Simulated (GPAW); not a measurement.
CoSi

```yaml
crystal:
  lattice:
    - [2.78133, 0.00000, 0.00000]
    - [0.00000, 2.78133, 0.00000]
    - [0.00000, 0.00000, 2.78133]
  atoms:
    - { symbol: Co, position: [0.00000, 0.00000, 0.00000] }
    - { symbol: Si, position: [0.50000, 0.50000, 0.50000] }
```

Space group Pm-3m; a structure from a database of computed crystals, not necessarily the ambient phase; spin-polarised.

The calculation used GPAW 26.7.0, Kohn-Sham DFT of a periodic cell, PBE, GPAW PAW data sets (gpaw-data 1.2.1).

What can the converged valence pseudo-density, electron localisation function and spin density tell about the bonding?

Co–Si (2.41 Å): ρ at the midpoint is about 0.41 e/Å³; the ELF peaks at about 0.55 in the valence shell of Si, 1.0 Å from its nucleus, and is about 0.45 at the midpoint.
The spin density sits on Co: +0.6 μB in one cell of 2 atoms: parallel moments, as they must be, since the calculation's own cell holds one magnetic site. The cell of the calculation (2 atoms) carries 0.6 μB of net spin moment.

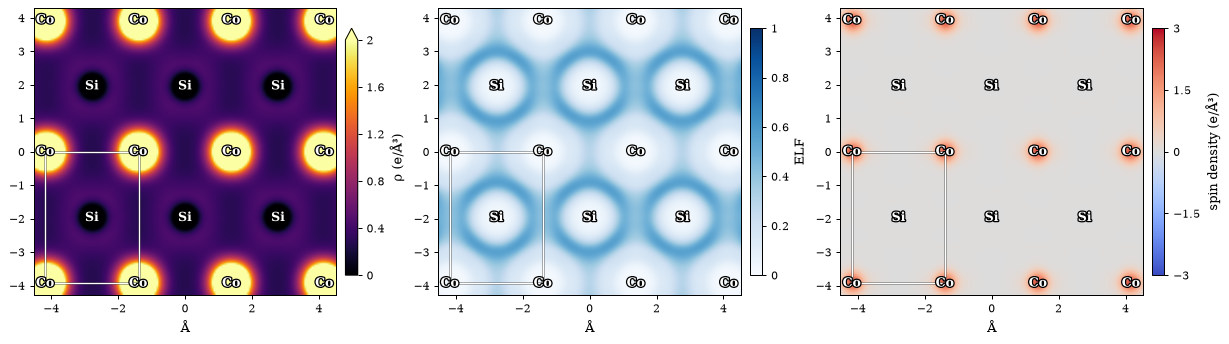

Computed valence pseudo-density, electron localisation function and spin density on the (11̄0) plane of the conventional cell, in this order. 

The PBE single point behind this (2 atoms in its input) took 24 s on one thread of Arm Neoverse V1. The host was shared, so the time is rough.
